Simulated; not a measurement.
## Molecular dynamics, with input and output: LaHO$_{2}$

The run: molecular dynamics of LaHO$_{2}$. Method and program: RKS revPBE/def2-SVP.

The geometry comes from this level: r2SCAN-D4/def2-TZVP. Figures and captions count atoms from 1; the log counts them from 0 in places.

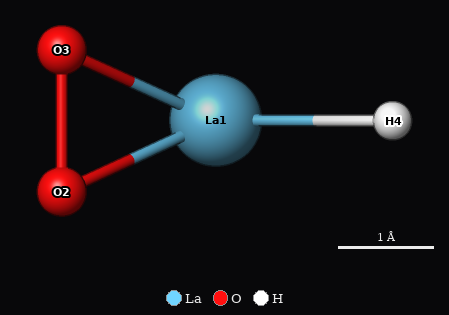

*The starting structure (ball-and-stick view, seen on its broad side; atoms are numbered from 1 in the order of the input). Sticks mark near contacts.*

Bond lengths as drawn: H–La 2.16 Å, La–O 2.15 Å and O–O 1.49 Å.

### Input file
```yaml
crystal:
  periodic: [false, false, false]
  atoms:
    - {symbol: La, position_ang: [-0.016306, -0.508025, -0.785584]}
    - {symbol: O, position_ang: [0.454556, -0.611892, 1.306779]}
    - {symbol: O, position_ang: [-0.983386, -0.270836, 1.116532]}
    - {symbol: H, position_ang: [0.545136, 1.390752, -1.637728]}
basis:
  gaussian: {orbitals: def2-SVP}
hamiltonian: {xc: {name: revPBE}}
md: {timestep: 2 fs, n_steps: 15, ensemble: nvt_nose_hoover, temperature: 1000, initial_velocities: maxwell_boltzmann, seed: 316}
scf: {omitted_lower_state_checks: [starts]}
```

Launch command:
```bash
dft run in.yaml --threads 2 --pin off --events-out ev --progress --plain --max-ram 4352MiB
```

### Output
```
Functional definition: revPBE
  name "revPBE"
  cite "Zhang & Yang, Phys. Rev. Lett. 80, 890 (1998) doi:10.1103/PhysRevLett.80.890"
  cite "Perdew, Burke & Ernzerhof, Phys. Rev. Lett. 77, 3865 (1996) doi:10.1103/PhysRevLett.77.3865"
  parameter kappa = 1.245
  parameter beta = 0.06672455060314922
  exchange = pbe_x(kappa = kappa, mu = beta*pi^2/3)
  correlation = pbe_c(beta = beta)
these checks for a lower state are left out or cut short: starts
592 factors; their error is unknown
mean field evaluation 1: about -4956.7650 eV, gradient 5.9e1 eV
mean field evaluation 2: about -4580.6829 eV, gradient 3.3e2 eV
mean field evaluation 4: about -4964.0176 eV, gradient 2.0e1 eV
mean field evaluation 8: about -4965.0875 eV, gradient 3.7e-1 eV
mean field evaluation 16: about -4965.0435 eV, gradient 1.2e-4 eV
mean field -4965.04354631 eV, -182.4619848995 hartree, gradient 4.4e-5 eV, S^2 0.000000; 0 other end points of the search recorded, 0 dependent functions left out
the calculation of the forces begins
reference -4965.04361764 eV, -182.4619875209 hartree; 14, 14 occupied and 51, 51 virtual orbitals, 592 factors
md step     0: t =     0.00 fs  T =  1000.0 K  F+E_penalty+E_count = -4965.04354631 eV  E_kin = 0.258520 eV  conserved = -4964.78502631 eV  (27 SCF iters)
these checks for a lower state are left out or cut short: starts, cluster_reference, orbital_swaps, neighbouring_geometries, increment
592 factors; their error is unknown
mean field -4965.03291290 eV, -182.4615941287 hartree, gradient 2.0e-5 eV, S^2 0.000000; 0 other end points of the search recorded, 0 dependent functions left out
[... from here on the field's lines of each further geometry are left out, up to the last ...]
md step     1: t =     2.00 fs  T =   959.9 K  F+E_penalty+E_count = -4965.03291290 eV  E_kin = 0.248163 eV  conserved = -4964.78475080 eV  (30 SCF iters)
md step     2: t =     4.00 fs  T =   820.2 K  F+E_penalty+E_count = -4964.99583699 eV  E_kin = 0.212040 eV  conserved = -4964.78380865 eV  (30 SCF iters)
md step     3: t =     6.00 fs  T =   632.4 K  F+E_penalty+E_count = -4964.94625238 eV  E_kin = 0.163489 eV  conserved = -4964.78280948 eV  (30 SCF iters)
md step     4: t =     8.00 fs  T =   454.1 K  F+E_penalty+E_count = -4964.89944549 eV  E_kin = 0.117401 eV  conserved = -4964.78215711 eV  (30 SCF iters)
md step     5: t =    10.00 fs  T =   323.7 K  F+E_penalty+E_count = -4964.86550121 eV  E_kin = 0.083695 eV  conserved = -4964.78200974 eV  (29 SCF iters)
md step     6: t =    12.00 fs  T =   250.1 K  F+E_penalty+E_count = -4964.84665206 eV  E_kin = 0.064649 eV  conserved = -4964.78231350 eV  (31 SCF iters)
md step     7: t =    14.00 fs  T =   216.5 K  F+E_penalty+E_count = -4964.83829222 eV  E_kin = 0.055968 eV  conserved = -4964.78275809 eV  (31 SCF iters)
md step     8: t =    16.00 fs  T =   200.6 K  F+E_penalty+E_count = -4964.83408467 eV  E_kin = 0.051850 eV  conserved = -4964.78281348 eV  (30 SCF iters)
md step     9: t =    18.00 fs  T =   202.8 K  F+E_penalty+E_count = -4964.83387603 eV  E_kin = 0.052418 eV  conserved = -4964.78221055 eV  (31 SCF iters)
md step    10: t =    20.00 fs  T =   256.0 K  F+E_penalty+E_count = -4964.84682159 eV  E_kin = 0.066176 eV  conserved = -4964.78163523 eV  (31 SCF iters)
md step    11: t =    22.00 fs  T =   387.4 K  F+E_penalty+E_count = -4964.88092613 eV  E_kin = 0.100158 eV  conserved = -4964.78214227 eV  (31 SCF iters)
md step    12: t =    24.00 fs  T =   568.4 K  F+E_penalty+E_count = -4964.92844530 eV  E_kin = 0.146946 eV  conserved = -4964.78350561 eV  (31 SCF iters)
md step    13: t =    26.00 fs  T =   724.9 K  F+E_penalty+E_count = -4964.96899119 eV  E_kin = 0.187388 eV  conserved = -4964.78452421 eV  (30 SCF iters)
md step    14: t =    28.00 fs  T =   796.7 K  F+E_penalty+E_count = -4964.98657251 eV  E_kin = 0.205970 eV  conserved = -4964.78465037 eV  (30 SCF iters)
the calculation of the forces begins
reference -4964.97868650 eV, -182.4596013453 hartree; 14, 14 occupied and 51, 51 virtual orbitals, 592 factors
these checks for a lower state are left out or cut short: starts
592 factors; their error is unknown
mean field evaluation 128: about -4964.9786 eV, gradient 1.6e-3 eV
mean field -4964.97861509 eV, -182.4595987211 hartree, gradient 1.9e-5 eV, S^2 0.000000; 0 other end points of the search recorded, 0 dependent functions left out
the calculation of the forces begins
reference -4964.97868650 eV, -182.4596013453 hartree; 14, 14 occupied and 51, 51 virtual orbitals, 592 factors
md step    15: t =    30.00 fs  T =   772.6 K  F+E_penalty+E_count = -4964.97861509 eV  E_kin = 0.199721 eV  conserved = -4964.78414482 eV  (32 SCF iters)
```

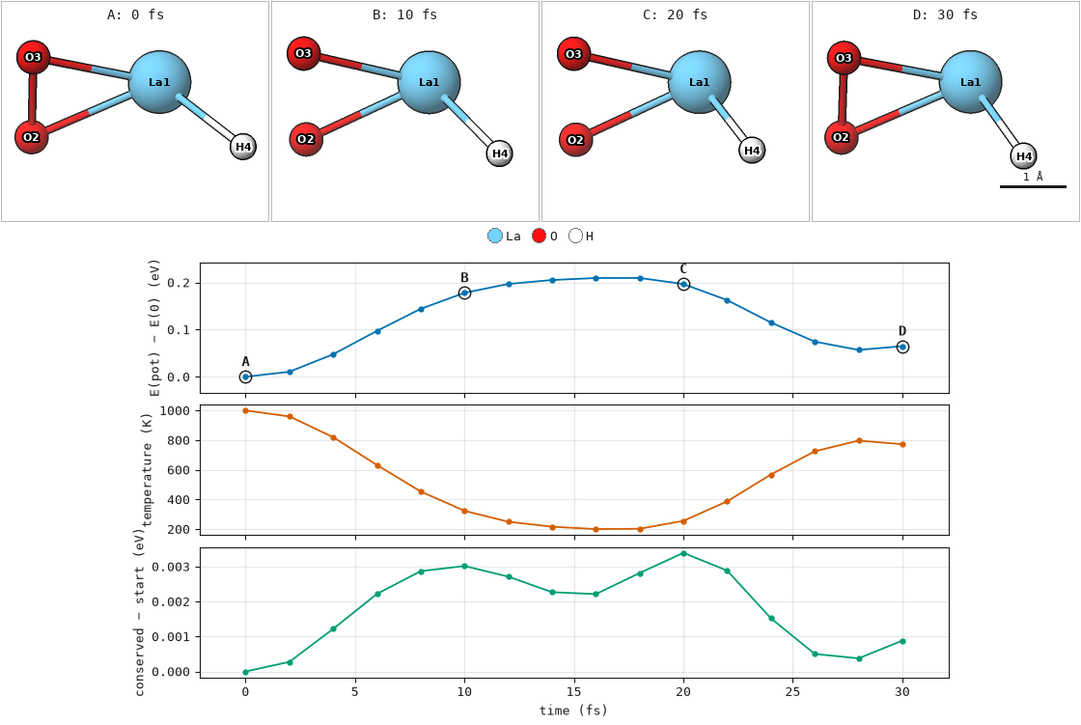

*Frames of the molecular dynamics (ball-and-stick, seen at a tilt) above the curves, on which the letters mark them.*

The trajectory kept here has 16 frames over 30 fs. The temperature starts at 1000 K, ranges from 201 to 1000 K and averages 489 K over the second half. The potential energy ends 0.065 eV above its first value. The conserved quantity stays within 0.0034 eV. After an unweighted best fit of the last frame on the first, the root-mean-square displacement is 0.16 Å.

```
Total energy: -4964.97868650 eV, -182.4596013453 hartree
Atom 0 at    -0.017205    -0.513976    -0.791314 Å, force     0.215324     0.624187    -0.079799 eV/Å
Atom 1 at     0.456646    -0.593948     1.321878 Å, force     0.281823    -0.184573     0.071924 eV/Å
Atom 2 at    -0.974599    -0.250882     1.119278 Å, force    -0.439147    -0.035377     0.178033 eV/Å
Atom 3 at     0.496431     1.609254    -1.131298 Å, force    -0.058000    -0.404237    -0.170157 eV/Å
Dipole moment:    -0.058401    -1.049275    -1.361630 e Å
Checks for a lower state left out: starts
```

### Trajectory as extended XYZ (Å, eV, eV/Å), 16 frames, from step=0 to step=15
```
4
Properties=species:S:1:pos:R:3:forces:R:3 step=0 time_fs=0.0 energy=-4965.04355 temperature=1000.0
La   -0.0163   -0.5080   -0.7856    0.0780  -0.1368  -0.8308
O     0.4546   -0.6119    1.3068    0.3294  -0.0609   0.4669
O    -0.9834   -0.2708    1.1165   -0.4276   0.1176   0.3698
H     0.5451    1.3908   -1.6377    0.0201   0.0802  -0.0060
4
Properties=species:S:1:pos:R:3:forces:R:3 step=1 time_fs=2.0 energy=-4965.03291 temperature=959.9
La   -0.0160   -0.5091   -0.7834    0.0523   0.1703  -1.0922
O     0.4681   -0.6135    1.2890   -0.0861   0.0270   0.6667
O    -0.9998   -0.2641    1.1124    0.0744  -0.0294   0.3663
H     0.5472    1.4545   -1.5944   -0.0406  -0.1679   0.0592
4
Properties=species:S:1:pos:R:3:forces:R:3 step=2 time_fs=4.0 energy=-4964.99584 temperature=820.2
La   -0.0157   -0.5101   -0.7815    0.0043   0.4252  -1.3037
O     0.4815   -0.6151    1.2729   -0.4358   0.1003   0.8711
O    -1.0160   -0.2574    1.1092    0.5167  -0.1601   0.3389
H     0.5477    1.5117   -1.5488   -0.0851  -0.3654   0.0938
4
Properties=species:S:1:pos:R:3:forces:R:3 step=3 time_fs=6.0 energy=-4964.94625 temperature=632.4
La   -0.0154   -0.5110   -0.7799   -0.0630   0.6006  -1.4630
O     0.4938   -0.6164    1.2588   -0.7067   0.1566   1.0676
O    -1.0309   -0.2511    1.1068    0.8781  -0.2685   0.2989
H     0.5450    1.5550   -1.4997   -0.1085  -0.4887   0.0965
4
Properties=species:S:1:pos:R:3:forces:R:3 step=4 time_fs=8.0 energy=-4964.89945 temperature=454.1
La   -0.0150   -0.5117   -0.7788   -0.1417   0.6874  -1.5694
O     0.5045   -0.6173    1.2474   -0.9023   0.1970   1.2404
O    -1.0438   -0.2454    1.1051    1.1544  -0.3533   0.2567
H     0.5381    1.5796   -1.4468   -0.1103  -0.5311   0.0722
4
Properties=species:S:1:pos:R:3:forces:R:3 step=5 time_fs=10.0 energy=-4964.86550 temperature=323.7
La   -0.0148   -0.5122   -0.7781   -0.2243   0.6814  -1.6200
O     0.5129   -0.6178    1.2389   -1.0353   0.2239   1.3738
O    -1.0538   -0.2406    1.1041    1.3509  -0.4156   0.2199
H     0.5270    1.5838   -1.3911   -0.0914  -0.4898   0.0262
4
Properties=species:S:1:pos:R:3:forces:R:3 step=6 time_fs=12.0 energy=-4964.84665 temperature=250.1
La   -0.0146   -0.5126   -0.7779   -0.3047   0.5790  -1.6113
O     0.5189   -0.6177    1.2337   -1.1196   0.2405   1.4546
O    -1.0607   -0.2368    1.1035    1.4764  -0.4576   0.1933
H     0.5124    1.5693   -1.3345   -0.0521  -0.3618  -0.0366
4
Properties=species:S:1:pos:R:3:forces:R:3 step=7 time_fs=14.0 energy=-4964.83829 temperature=216.5
La   -0.0145   -0.5128   -0.7781   -0.3778   0.3827  -1.5419
O     0.5221   -0.6170    1.2320   -1.1664   0.2486   1.4740
O    -1.0639   -0.2341    1.1035    1.5384  -0.4814   0.1785
H     0.4957    1.5409   -1.2791    0.0058  -0.1498  -0.1106
4
Properties=species:S:1:pos:R:3:forces:R:3 step=8 time_fs=16.0 energy=-4964.83409 temperature=200.6
La   -0.0144   -0.5128   -0.7787   -0.4359   0.1185  -1.4166
O     0.5226   -0.6158    1.2339   -1.1813   0.2486   1.4277
O    -1.0634   -0.2326    1.1038    1.5418  -0.4886   0.1751
H     0.4793    1.5068   -1.2279    0.0754   0.1215  -0.1862
4
Properties=species:S:1:pos:R:3:forces:R:3 step=9 time_fs=18.0 energy=-4964.83388 temperature=202.8
La   -0.0145   -0.5129   -0.7797   -0.4646  -0.1453  -1.2481
O     0.5202   -0.6139    1.2393   -1.1635   0.2389   1.3175
O    -1.0593   -0.2322    1.1046    1.4873  -0.4804   0.1801
H     0.4657    1.4772   -1.1838    0.1409   0.3868  -0.2495
4
Properties=species:S:1:pos:R:3:forces:R:3 step=10 time_fs=20.0 energy=-4964.84682 temperature=256.0
La   -0.0148   -0.5130   -0.7811   -0.4444  -0.3062  -1.0546
O     0.5149   -0.6115    1.2478   -1.1056   0.2162   1.1506
O    -1.0515   -0.2330    1.1058    1.3708  -0.4571   0.1900
H     0.4575    1.4625   -1.1492    0.1792   0.5470  -0.2860
4
Properties=species:S:1:pos:R:3:forces:R:3 step=11 time_fs=22.0 energy=-4964.88093 temperature=387.4
La   -0.0151   -0.5131   -0.7828   -0.3634  -0.2853  -0.8512
O     0.5070   -0.6085    1.2591   -0.9942   0.1767   0.9406
O    -1.0404   -0.2349    1.1075    1.1841  -0.4174   0.2005
H     0.4562    1.4686   -1.1255    0.1735   0.5260  -0.2899
4
Properties=species:S:1:pos:R:3:forces:R:3 step=12 time_fs=24.0 energy=-4964.92844 temperature=568.4
La   -0.0156   -0.5134   -0.7847   -0.2307  -0.0926  -0.6465
O     0.4967   -0.6051    1.2727   -0.8117   0.1172   0.7067
O    -1.0264   -0.2378    1.1097    0.9157  -0.3582   0.2085
H     0.4615    1.4949   -1.1128    0.1267   0.3336  -0.2686
4
Properties=species:S:1:pos:R:3:forces:R:3 step=13 time_fs=26.0 energy=-4964.96899 temperature=724.9
La   -0.0161   -0.5136   -0.7868   -0.0730   0.1821  -0.4458
O     0.4844   -0.6014    1.2881   -0.5412   0.0363   0.4710
O    -1.0101   -0.2416    1.1124    0.5549  -0.2755   0.2104
H     0.4717    1.5341   -1.1104    0.0593   0.0571  -0.2355
4
Properties=species:S:1:pos:R:3:forces:R:3 step=14 time_fs=28.0 energy=-4964.98657 temperature=796.7
La   -0.0167   -0.5139   -0.7890    0.0819   0.4405  -0.2553
O     0.4708   -0.5976    1.3047   -0.1738  -0.0656   0.2543
O    -0.9925   -0.2460    1.1156    0.0986  -0.1670   0.2020
H     0.4842    1.5756   -1.1170   -0.0067  -0.2078  -0.2011
4
Properties=species:S:1:pos:R:3:forces:R:3 step=15 time_fs=30.0 energy=-4964.97861 temperature=772.6
La   -0.0172   -0.5140   -0.7913    0.2153   0.6242  -0.0798
O     0.4566   -0.5939    1.3219    0.2818  -0.1846   0.0719
O    -0.9746   -0.2509    1.1193   -0.4391  -0.0354   0.1780
H     0.4964    1.6093   -1.1313   -0.0580  -0.4042  -0.1702
```

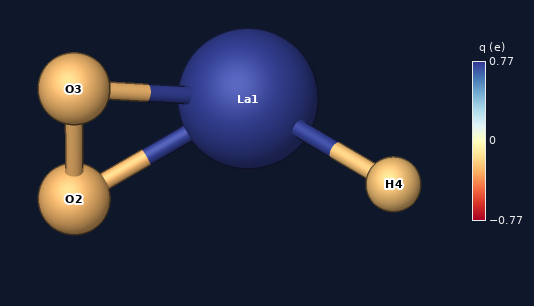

*Mulliken charges, as the colour of each atom (ball-and-stick view, seen at a tilt; atoms are numbered from 1 in the order of the input).*

By element: La +0.74, O −0.26 to −0.25 and H −0.23 e.

### Summary

- outcome: finished
- mean temperature over the second half: 489 K
- trajectory: 15 steps, 30 fs
- ensemble: nvt_nose_hoover
- temperature in the input: 1000 K
- time step: 2 fs
- potential energy (last step): −4964.9787 eV
- SCF solution under orbital rotations (last step): stable
- largest force (length of the vector) (last step): 0.665 eV/Å
- dipole moment (last step): 8.26 D
- hardware: 2 threads of Arm Neoverse V2, 23 GiB of memory available, shared host
- wall time: 18 s (CPU time 34 s)
- peak memory: 0.12 GiB

### Remarks

So short a trajectory is not equilibrated. The mean temperature stays far from the 1000 K of the thermostat over the second half: the run isn't equilibrated.
